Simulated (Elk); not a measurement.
A periodic structure is given below.

```
Sc Hg
1.0
     3.50559    0.00000    0.00000
     0.00000    3.50559    0.00000
     0.00000    0.00000    3.50559
Sc Hg
1 1
Direct
  0.50000 0.50000 0.50000
  0.00000 0.00000 0.00000
```

> Describe what this structure looks like.

Its composition is ScHg. Symmetry: Pm-3m (No. 221), primitive cubic lattice. The structure type is caesium chloride (CsCl, B2) type. The cell has 2 atoms, namely 1 Sc, 1 Hg. Each Sc is bonded to eight Hg in a cubic arrangement at 3.04 Å. The Hg atoms are each bonded to eight Sc in a cubic arrangement at 3.04 Å. The bonds build a three-dimensional framework.

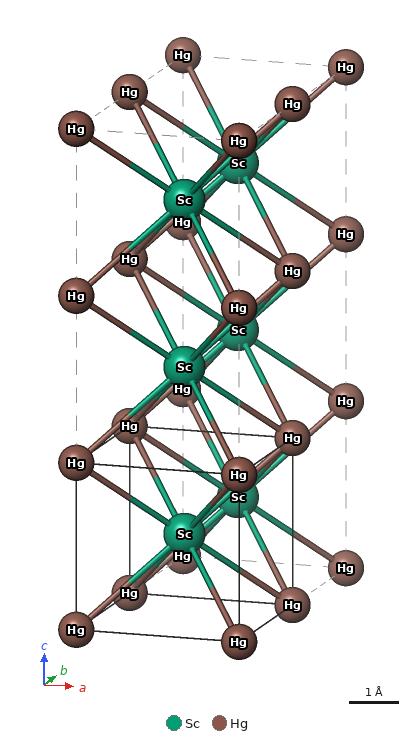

We look at a ball-and-stick model of the crystal slightly off an axis. Shown are 1×2×3 repeats of the conventional unit cell, one of them outlined in solid lines. Colours: scandium teal, mercury brown.

It goes back to a structure listed in the Materials Project. Earlier steps of the study may have refined or changed the cell and positions. A calculation with Elk used it as input.

The Elk run behind this (2 atoms in its input) took 23 s of wall time on one thread (processor not recorded).
